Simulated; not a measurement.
# ScHCl: a trial structure relaxed, part 4 of 4

Aim: relax ScHCl from this start, KLiSe type (P4/nmm, No. 129), and see where it ends.

DFT PBE, scalar-relativistic, plane waves, PAW.

## Step 5: Full relaxation (candidate A)

input.yaml reads:

```yaml
crystal:
  lattice:
    - [3.276203473, 0.0, 0.0]
    - [0.0, 3.276203473, 0.0]
    - [0.0, 0.0, 9.0494207009]
  atoms:
    - { symbol: Sc, position: [0.5, 0.0, 0.8583751196] }
    - { symbol: Sc, position: [0.0, 0.5, 0.1416248804] }
    - { symbol: H, position: [0.0, 0.0, 0.0] }
    - { symbol: H, position: [0.5, 0.5, 0.0] }
    - { symbol: Cl, position: [0.5, 0.0, 0.3001414133] }
    - { symbol: Cl, position: [0.0, 0.5, 0.6998585867] }
basis:
  ecutwfc: 420
kpoints:
  mp_grid: { grid: [12, 12, 4] }
hamiltonian:
  xc: pbe
scf:
  occupations: { method: gaussian, width: 0.1 }
output:
  forces: true
  stress: true
  eigenvalues: true
relax:
  adjacent_minimum: "off"
  f_tol: 0.01
  max_steps: 80
  cell: { stress_tol: 0.05 }
```

Started as:

```
dft run input.yaml --threads 1 --pin off --max-ram 2560MiB --backend cpu --events-out ev --progress --plain --runs-dir out
```

Standard output:

```text
Warning: RAYON_NUM_THREADS=1 ignored (pool sized by the plan → 1); use --threads N
Engine: dft, aarch64-unknown-linux-gnu
Pseudopotentials: kind: paw
Pseudopotential: Sc, paw, valence charge 11, recommended cutoff 420 eV (normal), Sc.paw
Pseudopotential: H, paw, valence charge 1, recommended cutoff 420 eV (normal), H.paw
Pseudopotential: Cl, paw, valence charge 7, recommended cutoff 420 eV (normal), Cl.paw
Functional definition: PBE
  parameter kappa = 0.804
  parameter beta = 0.06672455060314922
  exchange = pbe_x(kappa = kappa, mu = beta*pi^2/3)
  correlation = pbe_c(beta = beta)
Crystal: 6 atoms, lattice volume = 97.132 Å³
Basis set: ecut = 420 eV, 1911 PW (Γ), exchange–correlation on 48×48×128 points (8 copies of the dense FFT grid, shifted against one another)
Bands: 25, of which v1, the nominal top of the filled ones, is band 19 counted from 1 (18 counted from 0)
Symmetry: 16 space group operations
Space group: P4/nmm (ITA 129), of the structure as read, at distance tolerance 4.6e-5 Å
k-points: 84 of 576
Non-local potential: Sc, projectors of the file, l = 0: 3, l = 1: 2, l = 2: 3, l = 3: 1
Non-local potential: H, projectors of the file, l = 0: 2, l = 1: 1
Non-local potential: Cl, projectors of the file, l = 0: 2, l = 1: 2, l = 2: 2
PAW form: soft (Blöchl's): semilocal exchange-correlation on the pseudo side does not see the compensation charge
PAW one-centre angular grid: Sc, 590 points (default); XC on 64 Gauss nodes
PAW one-centre angular grid: H, 110 points (default); XC on 64 Gauss nodes
PAW one-centre angular grid: Cl, 110 points (default); XC on 64 Gauss nodes
Initial density: superposition of atomic densities (neutral atoms: chi_scale 0, normalization atom), corrected by the library's trained network
Initial wavefunctions: pseudopotential atomic-orbital guess
Functional: x = pbe(κ = 0.804, μ = 0.2195149727645171), c = pbe(β = 0.06672455060314922)
SCF iter   1: F=—  HF=-6469.316432 eV  |F-HF|=—  |Δ(HF+E_count)|=         —  Δρ=5.51e-3  dr2=3.39e-2  ethr=1.77e-3  ⟨swp⟩=5.0  Hψ=9224  notcnv=0
preconditioner: auto → LDOS  [metal: Δε(μ)=0.012 eV  Ē_g=8.849 eV  σ=0.100 eV  W_gap=0.07  n_scr=18 (ndim 8)  ℏωp=17.7 eV  f_vac=0.114  D(μ)=5.15/eV (n_scr^D=56)  β→1.0]
SCF iter   2: F=—  HF=-6469.308120 eV  |F-HF|=—  |Δ(HF+E_count)|=   8.31e-3  Δρ=2.24e-3  dr2=3.23e-3  ethr=8.93e-5  ⟨swp⟩=2.4  Hψ=4261  notcnv=0  defer=65
SCF iter   3: F=—  HF=-6469.308362 eV  |F-HF|=—  |Δ(HF+E_count)|=   2.42e-4  Δρ=8.27e-4  dr2=1.09e-3  ethr=8.50e-6  ⟨swp⟩=2.6  Hψ=3635  notcnv=0  defer=65
SCF iter   4: F=—  HF=-6469.308334 eV  |F-HF|=—  |Δ(HF+E_count)|=   2.75e-5  Δρ=3.46e-4  dr2=1.69e-4  ethr=2.88e-6  ⟨swp⟩=2.0  Hψ=2732  notcnv=0  defer=65
SCF iter   5: F=—  HF=-6469.308304 eV  |F-HF|=—  |Δ(HF+E_count)|=   3.07e-5  Δρ=8.56e-5  dr2=2.24e-5  ethr=4.46e-7  ⟨swp⟩=2.1  Hψ=2720  notcnv=0  defer=65
SCF iter   6: F=—  HF=-6469.308245 eV  |F-HF|=—  |Δ(HF+E_count)|=   5.85e-5  Δρ=2.54e-5  dr2=2.26e-6  ethr=5.88e-8  ⟨swp⟩=2.1  Hψ=2786  notcnv=0  defer=63
SCF iter   7: F=—  HF=-6469.308245 eV  |F-HF|=—  |Δ(HF+E_count)|=   1.52e-7  Δρ=1.72e-5  dr2=3.77e-7  ethr=5.94e-9  ⟨swp⟩=2.0  Hψ=3391  notcnv=0  defer=63
SCF iter   8: F=-6469.308245 eV  HF=-6469.308245 eV  |F-HF|=1.50e-8  |Δ(HF+E_count)|=   7.95e-8  Δρ=4.73e-6  dr2=3.61e-8  ethr=2.63e-10  ⟨swp⟩=8.6  Hψ=8774  notcnv=0
SCF 1 converged in 8 iterations: F = -6469.308245 eV  dr2 = 3.61e-8
relax step   1: F+E_penalty+E_count = -6469.30824507 eV  Δ(F+E_penalty+E_count) = +0.000e0 eV  max|allowed force component| = 6.909e-2 eV/Å  Δτ_max = 0.0000 Å  P = -0.173 GPa  Ω = 97.132 Å³  (8 SCF iters, dr2 threshold 1.00e-7 eV, accepted)
Crystal: 6 atoms, lattice volume = 97.195 Å³
Initial density: handed on by an earlier stage of this run
Initial wavefunctions: those handed on with the density
iter 1 solved again at ethr=1.46e-5 eV; its pass at ethr=3.10e-3 eV (dr2=5.56e-3 eV) is discarded
SCF iter   1: F=—  HF=-6469.310763 eV  |F-HF|=—  |Δ(HF+E_count)|=         —  Δρ=1.48e-3  dr2=5.84e-3  ethr=1.46e-5  ⟨swp⟩=2.8  Hψ=11124  notcnv=0
preconditioner: auto → LDOS  [metal: Δε(μ)=0.008 eV  Ē_g=8.924 eV  σ=0.100 eV  W_gap=0.04  n_scr=18 (ndim 8)  ℏωp=17.7 eV  f_vac=0.121  D(μ)=5.18/eV (n_scr^D=56)  β→1.0]
SCF iter   2: F=—  HF=-6469.309505 eV  |F-HF|=—  |Δ(HF+E_count)|=   1.26e-3  Δρ=1.04e-3  dr2=8.74e-4  ethr=1.46e-5  ⟨swp⟩=2.0  Hψ=3432  notcnv=0
SCF iter   3: F=—  HF=-6469.309389 eV  |F-HF|=—  |Δ(HF+E_count)|=   1.17e-4  Δρ=3.47e-4  dr2=3.78e-4  ethr=2.30e-6  ⟨swp⟩=2.0  Hψ=3550  notcnv=0
SCF iter   4: F=—  HF=-6469.309341 eV  |F-HF|=—  |Δ(HF+E_count)|=   4.77e-5  Δρ=1.33e-4  dr2=8.73e-5  ethr=9.94e-7  ⟨swp⟩=2.5  Hψ=3277  notcnv=0
SCF iter   5: F=—  HF=-6469.309272 eV  |F-HF|=—  |Δ(HF+E_count)|=   6.90e-5  Δρ=3.95e-5  dr2=7.41e-6  ethr=2.30e-7  ⟨swp⟩=2.0  Hψ=2606  notcnv=0
SCF iter   6: F=—  HF=-6469.309271 eV  |F-HF|=—  |Δ(HF+E_count)|=   1.22e-6  Δρ=1.38e-5  dr2=3.48e-7  ethr=1.95e-8  ⟨swp⟩=2.0  Hψ=2758  notcnv=0
SCF iter   7: F=-6469.309271 eV  HF=-6469.309271 eV  |F-HF|=2.07e-8  |Δ(HF+E_count)|=   2.36e-8  Δρ=5.09e-6  dr2=3.38e-8  ethr=7.85e-10  ⟨swp⟩=5.4  Hψ=8464  notcnv=0
SCF 2 converged in 7 iterations: F = -6469.309271 eV  dr2 = 3.38e-8
relax step   2: F+E_penalty+E_count = -6469.30927056 eV  Δ(F+E_penalty+E_count) = -1.025e-3 eV  max|allowed force component| = 3.853e-2 eV/Å  Δτ_max = 0.0120 Å  P = -0.061 GPa  Ω = 97.195 Å³  energy of the carried Pulay correction = -2.053e-5 eV  (7 SCF iters, dr2 threshold 2.98e-7 eV, accepted)
Crystal: 6 atoms, lattice volume = 97.797 Å³
Basis set: ecut = 420 eV, 1935 PW (Γ), exchange–correlation on 48×48×128 points (8 copies of the dense FFT grid, shifted against one another)
iter 1 solved again at ethr=3.53e-5 eV; its pass at ethr=3.10e-3 eV (dr2=1.34e-2 eV) is discarded
SCF iter   1: F=—  HF=-6469.312113 eV  |F-HF|=—  |Δ(HF+E_count)|=         —  Δρ=1.87e-3  dr2=1.33e-2  ethr=3.53e-5  ⟨swp⟩=1.2  Hψ=9951  notcnv=0
preconditioner: auto → LDOS  [metal: Δε(μ)=0.011 eV  Ē_g=8.967 eV  σ=0.100 eV  W_gap=0.06  n_scr=18 (ndim 8)  ℏωp=17.6 eV  f_vac=0.129  D(μ)=5.31/eV (n_scr^D=56)  β→1.0]
SCF iter   2: F=—  HF=-6469.310077 eV  |F-HF|=—  |Δ(HF+E_count)|=   2.04e-3  Δρ=1.75e-3  dr2=3.67e-3  ethr=3.50e-5  ⟨swp⟩=2.0  Hψ=2878  notcnv=0
SCF iter   3: F=—  HF=-6469.309032 eV  |F-HF|=—  |Δ(HF+E_count)|=   1.05e-3  Δρ=4.19e-4  dr2=9.62e-4  ethr=9.67e-6  ⟨swp⟩=2.0  Hψ=3025  notcnv=0
SCF iter   4: F=—  HF=-6469.308865 eV  |F-HF|=—  |Δ(HF+E_count)|=   1.66e-4  Δρ=1.65e-4  dr2=1.39e-4  ethr=2.53e-6  ⟨swp⟩=2.0  Hψ=2611  notcnv=0
SCF iter   5: F=—  HF=-6469.308842 eV  |F-HF|=—  |Δ(HF+E_count)|=   2.31e-5  Δρ=4.77e-5  dr2=3.85e-6  ethr=3.65e-7  ⟨swp⟩=2.0  Hψ=2760  notcnv=0
SCF iter   6: F=—  HF=-6469.308780 eV  |F-HF|=—  |Δ(HF+E_count)|=   6.27e-5  Δρ=1.71e-5  dr2=2.66e-7  ethr=1.01e-8  ⟨swp⟩=2.0  Hψ=3455  notcnv=0
SCF iter   7: F=-6469.308780 eV  HF=-6469.308780 eV  |F-HF|=2.53e-9  |Δ(HF+E_count)|=   1.92e-8  Δρ=5.60e-6  dr2=2.38e-8  ethr=2.44e-10  ⟨swp⟩=5.9  Hψ=8971  notcnv=0
SCF 3 converged in 7 iterations: F = -6469.308780 eV  dr2 = 2.38e-8
relax step   3: F+E_penalty+E_count = -6469.30877960 eV  Δ(F+E_penalty+E_count) = +4.910e-4 eV  max|allowed force component| = 4.135e-2 eV/Å  Δτ_max = 0.0277 Å  P = +0.054 GPa  Ω = 97.797 Å³  energy of the carried Pulay correction = -2.169e-4 eV  (7 SCF iters, dr2 threshold 9.28e-8 eV, rejected (line search))
[... 14 lines left out ...]
relax step   4: F+E_penalty+E_count = -6469.30963166 eV  Δ(F+E_penalty+E_count) = -3.611e-4 eV  max|allowed force component| = 1.226e-2 eV/Å  Δτ_max = 0.0127 Å  P = +0.018 GPa  Ω = 97.522 Å³  energy of the carried Pulay correction = -1.274e-4 eV  (9 SCF iters, accepted)
[... 13 lines left out ...]
relax step   5: F+E_penalty+E_count = -6469.30974227 eV  Δ(F+E_penalty+E_count) = -1.106e-4 eV  max|allowed force component| = 2.349e-3 eV/Å  Δτ_max = 0.0221 Å  P = +0.005 GPa  Ω = 98.336 Å³  energy of the carried Pulay correction = -3.920e-4 eV  (8 SCF iters, dr2 threshold 9.39e-9 eV, accepted)
[... 14 lines left out ...]
relax step   6: F+E_penalty+E_count = -6469.30962177 eV  Δ(F+E_penalty+E_count) = +1.205e-4 eV  max|allowed force component| = 3.517e-3 eV/Å  Δτ_max = 0.0244 Å  P = +0.016 GPa  Ω = 99.206 Å³  energy of the carried Pulay correction = -6.722e-4 eV  (10 SCF iters, accepted)
[... 13 lines left out ...]
relax step   7: F+E_penalty+E_count = -6469.30956572 eV  Δ(F+E_penalty+E_count) = +5.605e-5 eV  max|allowed force component| = 2.134e-3 eV/Å  Δτ_max = 0.0053 Å  P = +0.007 GPa  Ω = 99.421 Å³  energy of the carried Pulay correction = -7.411e-4 eV  (9 SCF iters, accepted)
Initial wavefunctions: pseudopotential atomic-orbital guess (no wavefunctions were taken with the density)
iter 1 solved again at ethr=1.06e-8 eV; its pass at ethr=3.10e-3 eV (dr2=4.02e-6 eV) is discarded
SCF iter   1: F=—  HF=-6469.310158 eV  |F-HF|=—  |Δ(HF+E_count)|=         —  Δρ=1.11e-4  dr2=5.80e-7  ethr=1.06e-8  ⟨swp⟩=4.5  Hψ=16063  notcnv=0
preconditioner: auto → LDOS  [metal: Δε(μ)=0.008 eV  Ē_g=8.908 eV  σ=0.100 eV  W_gap=0.04  n_scr=18 (ndim 8)  ℏωp=17.5 eV  f_vac=0.141  D(μ)=5.25/eV (n_scr^D=56)  β→1.0]
SCF iter   2: F=—  HF=-6469.310408 eV  |F-HF|=—  |Δ(HF+E_count)|=   2.50e-4  Δρ=6.88e-6  dr2=2.90e-8  ethr=1.53e-9  ⟨swp⟩=2.4  Hψ=3729  notcnv=0
SCF iter   3: F=—  HF=-6469.310408 eV  |F-HF|=—  |Δ(HF+E_count)|=   1.33e-8  Δρ=1.88e-6  dr2=2.79e-9  ethr=7.63e-11  ⟨swp⟩=2.0  Hψ=3756  notcnv=0
SCF iter   4: F=—  HF=-6469.310408 eV  |F-HF|=—  |Δ(HF+E_count)|=  3.89e-10  Δρ=4.28e-7  dr2=3.37e-10  ethr=7.34e-12  ⟨swp⟩=2.7  Hψ=3949  notcnv=0
SCF iter   5: F=—  HF=-6469.310408 eV  |F-HF|=—  |Δ(HF+E_count)|=  1.15e-10  Δρ=2.83e-7  dr2=2.05e-10  ethr=1.00e-12  ⟨swp⟩=6.3  Hψ=8502  notcnv=0
SCF iter   6: F=-6469.310408 eV  HF=-6469.310408 eV  |F-HF|=3.64e-12  |Δ(HF+E_count)|=  7.28e-12  Δρ=6.41e-8  dr2=9.16e-12  ethr=1.00e-12  ⟨swp⟩=3.0  Hψ=7491  notcnv=0
SCF 8 converged in 6 iterations: F = -6469.310408 eV  dr2 = 9.16e-12
relax step   8: F+E_penalty+E_count = -6469.31040777 eV  Δ(F+E_penalty+E_count) = -8.421e-4 eV  max|allowed force component| = 1.890e-3 eV/Å  Δτ_max = 0.0000 Å  P = +0.011 GPa  Ω = 99.421 Å³  stress off target by 3.25e-2 GPa  SCF on the basis re-selected at this cell (its energy is not comparable with the rows above)  (6 SCF iters)
basis re-selected at this cell: Δ(F+E_penalty+E_count) = -8.421e-4 eV, ΔP = +0.004 GPa vs the last step (what re-selecting the basis moved, of the pressure what is left beyond the Pulay correction that the steps carried, after the strain that the cell walked since its last selection, with what the two solves' SCF thresholds leave and, on support functions, any second-order correction that the steps lacked; it is no measure of the basis error at this ecutwfc). This SCF's stress stands 3.25e-2 GPa from its target on what of the cell is left free (relax.cell.stress_tol is 5.00e-2 GPa) and its largest allowed force component is 1.89e-3 eV/Å (relax.f_tol is 1.00e-2 eV/Å): within both
SCF converged after 6 iterations
Free energy (F): -6469.310408 eV
Harris-Foulkes:  -6469.310408 eV  (|F-HF|=3.64e-12)
Internal energy: -6469.284171 eV  (E = F + TS)
E sigma→0 (E₀):  -6469.297289 eV
Entropy (-TS):   -0.026237 eV (-4.373 meV/atom)
Fermi energy:    7.960676 eV
--- Per-component energies (eV) ---
  E_band       = -407.183266
  E_kinetic    = 878.712108
  E_local      = -3255.452952  (includes V_loc(G=0)·N_el)
  E_nonlocal   = 226.360732
  E_hartree    = 1250.963177
  E_xc         = -444.355717
  E_vxc        = -530.353760  (∫ρ·V_xc dr)
  E_paw        = -3231.327968  (= ΣΔE_a)
  E_vpaw       = -228.373404  (= ΣTr[D̂ρ^β])
  E_aug_tail   = -0.002226  (compensation charges beyond the density's cutoff)
  E_ewald      = -1894.181324
  E_smearing   = -0.026237  (= −TS)
  E_closure    = 0.000000  (closes the sum)
  Σ components = -6469.310408   (vs F -6469.310408, Δ=0.00e0)
--- Forces (eV/Å), atoms counted from 1 ---
  atom   1  Sc     0.00000000     0.00000000    -0.00189028
  atom   2  Sc     0.00000000     0.00000000     0.00189028
  atom   3  H      0.00000000     0.00000000     0.00000000
  atom   4  H      0.00000000     0.00000000     0.00000000
  atom   5  Cl     0.00000000     0.00000000     0.00118071
  atom   6  Cl     0.00000000     0.00000000    -0.00118071
  max |Σ_I F_I| component: 0.00e0 eV/Å
--- Stress (GPa, compression-positive) ---
        0.000691       0.000000       0.000000
        0.000000       0.000691       0.000000
        0.000000       0.000000       0.032461
  P = ⅓ Tr σ = 0.0113 GPa (0.113 kbar)
--- Band table (eV; the first three rows and the last of 84) ---
  k-point 0: bands = ["-42.2418", "-42.2199", "-20.9806", "-20.8275", "-20.8182", "-20.8182", "-20.7807", "-20.7807", "-9.8640", "-9.8062", "-0.6333", "1.6696", "2.4804", "3.3511", "3.3511", "3.3732", "3.3732", "4.0594", "7.1978", "7.9731", "9.1857", "9.3178", "9.3178", "10.1316", "10.3856"]
  k-point 1: bands = ["-42.2418", "-42.2199", "-20.9806", "-20.8275", "-20.8182", "-20.8182", "-20.7807", "-20.7807", "-9.8557", "-9.8146", "-0.6096", "1.4910", "2.6807", "3.3505", "3.3505", "3.3738", "3.3738", "4.0595", "7.1967", "7.8577", "9.1931", "9.3190", "9.3190", "10.1317", "10.3856"]
  k-point 2: bands = ["-42.2418", "-42.2199", "-20.9806", "-20.8275", "-20.8182", "-20.8182", "-20.7807", "-20.7807", "-9.8382", "-9.8323", "-0.5845", "1.3541", "2.8401", "3.3500", "3.3500", "3.3743", "3.3743", "4.0596", "7.1957", "7.7422", "9.2019", "9.3202", "9.3202", "10.1317", "10.2802"]
  k-point 83: bands = ["-42.1882", "-42.1882", "-21.0485", "-21.0485", "-20.9676", "-20.9676", "-20.8292", "-20.8292", "-8.9785", "-8.9785", "1.0777", "1.0777", "1.1185", "1.1185", "2.3764", "2.3764", "2.6710", "2.6710", "7.9916", "7.9916", "9.7539", "9.7539", "10.4521", "10.4521", "11.0610"]
--- Relaxed structure (7 steps of the walk, 6 accepted, 1 SCFs on fresh bases) ---
  F+E_penalty+E_count = -6469.31040777 eV   max|allowed force component| = 1.890e-3 eV/Å   (the final SCF, on the basis selected at the relaxed cell)
  cell:  # Å, volume = 99.4213 Å³
    - [3.2712046791973606, 6.434257867522895e-35, 0.0]
    - [6.434257867522895e-35, 3.2712046791973606, 0.0]
    - [0.0, 0.0, 9.291029537608443]
  atoms:
    - { symbol: Sc, position: [0.5, -7.17595448823586e-39, 0.8613106084862638] }
    - { symbol: Sc, position: [-9.567939317646476e-39, 0.5, 0.13868939151373597] }
    - { symbol: H, position: [4.783969658823397e-38, 2.1527863464705284e-38, 3.194907043063148e-20] }
    - { symbol: H, position: [0.5, 0.5, 3.1949070430631395e-20] }
    - { symbol: Cl, position: [0.5, -7.17595448823586e-39, 0.2916949488643708] }
    - { symbol: Cl, position: [-6.697557522352801e-38, 0.5, 0.708305051135629] }
```

It took 1.9 min on 1 thread of Arm Neoverse V2, shared host; peak memory 0.47 GiB.

The steps of the relaxation:

| step | energy from step 1 (eV/cell) | largest force component (eV/Å) | pressure (GPa) | volume (Å³) |
| --- | --- | --- | --- | --- |
| 1 | 0.0000 | 0.0691 | -0.17 | 97.13 |
| 2 | -0.0010 | 0.0385 | -0.06 | 97.19 |
| 3 | -0.0005 | 0.0414 | 0.05 | 97.80 |
| 4 | -0.0014 | 0.0123 | 0.02 | 97.52 |
| 5 | -0.0015 | 0.0023 | 0.01 | 98.34 |
| 6 | -0.0014 | 0.0035 | 0.02 | 99.21 |
| 7 | -0.0013 | 0.0021 | 0.01 | 99.42 |
| 8 | -0.0022 | 0.0019 | 0.01 | 99.42 |

Step 1 is the start. Step 8 repeats the geometry before it on a plane-wave basis chosen anew for that cell, so its energy need not be comparable with the rows above. Step 3 was tried and not accepted.

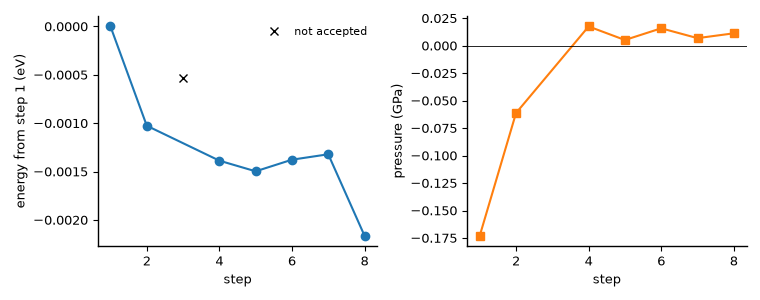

Energy and pressure along the relaxation.

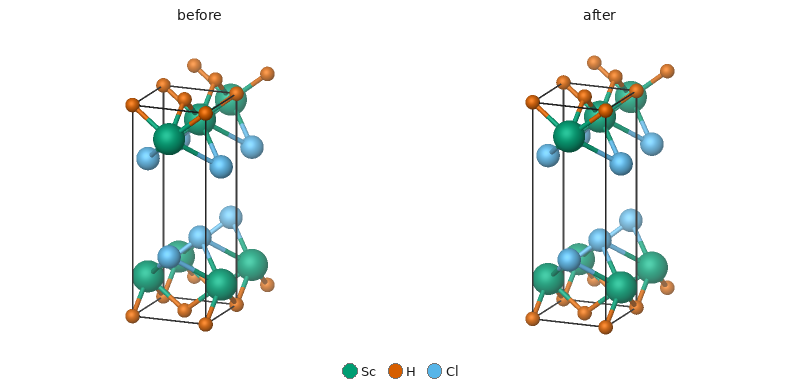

The structure before (left) and after (right) the relaxation, drawn at the same scale.

|  | before | after | change |
| --- | --- | --- | --- |
| a (Å) | 3.276 | 3.271 | -0.2 % |
| b (Å) | 3.276 | 3.271 | -0.2 % |
| c (Å) | 9.049 | 9.291 | +2.7 % |
| volume (Å³/atom) | 16.19 | 16.57 | +2.4 % |
| shortest distance (Å) | 2.080 | 2.082 | +0.1 % |
| space group (0.01 Å) | P4/nmm | P4/nmm | same |

The run keeps the 16 symmetry operations of the start, so it could not have lowered the symmetry.

## Step 6: Ranking

This closing draws on all 4 parts.

Formation energies count from the elements, computed with the same settings in runs not shown here.

Rows marked E are candidates relaxed earlier by the same steps.

```
candidate                                                            start  space group at the end  atoms  volume (Å³/atom)  energy above the lowest (meV/atom)  gap on the mesh (eV)  formation energy (eV/atom)
       E1  structure listed in a database for this formula (R-3m, No. 166)                    R-3m      6             17.24                                 0.0                  0.00                      -1.390
        A                                     KLiSe type (P4/nmm, No. 129)                  P4/nmm      6             16.57                               216.3                  0.00                      -1.174
       E2                                      LaSF type (P4/nmm, No. 129)                  P4/nmm      6             16.51                               663.1                  0.00                      -0.727
```

The lowest is E1, in R-3m; A follows 216 meV/atom higher. The ranking holds among these candidates alone. With -1.39 eV/atom the lowest lies under the elements, which doesn't yet make it stable against other compounds of them. Layers here are held mostly by dispersion, which this level lacks, so their spacing and the stiffness across them are unreliable there.
